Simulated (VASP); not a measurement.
# Band structure of TiO₂, by element

Anatase (TiO₂) in the tetragonal space group I4₁/amd, with a = 3.803 Å and c = 9.707 Å. A PBE calculation by VASP (8 × 8 × 8 k-points). The size of the dots shows how much of each state lies on each element, as shares of the weight projected on atoms.

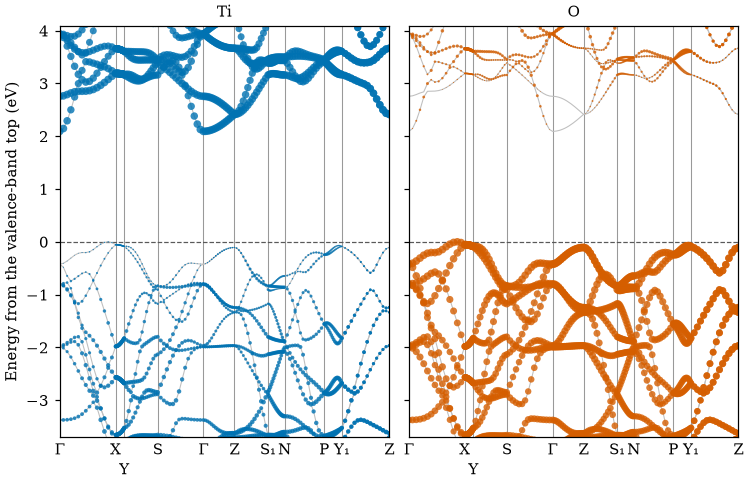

At the valence-band top, between X and Γ (about 13 % of the way from X), 97 % of the weight lies on O and 3 % on Ti. At the conduction-band bottom, at Γ, nearly all of the weight lies on Ti. Along this path the valence-band top lies between X and Γ (about 13 % of the way from X) and the conduction-band bottom at Γ. The gap between them is 2.09 eV and indirect; the smallest vertical gap is 2.40 eV, between Z and Γ (about 47 % of the way from Z). Gaps from PBE tend to fall short of measured ones, often by a third or more.

The run (VASP, SCF and bands, PBE, TiO2, 6 atoms, k-mesh 8×8×8, cutoff 520 eV) took 6.6 min on 4 MPI ranks of AMD EPYC 7R43 (Zen 3), shared host.
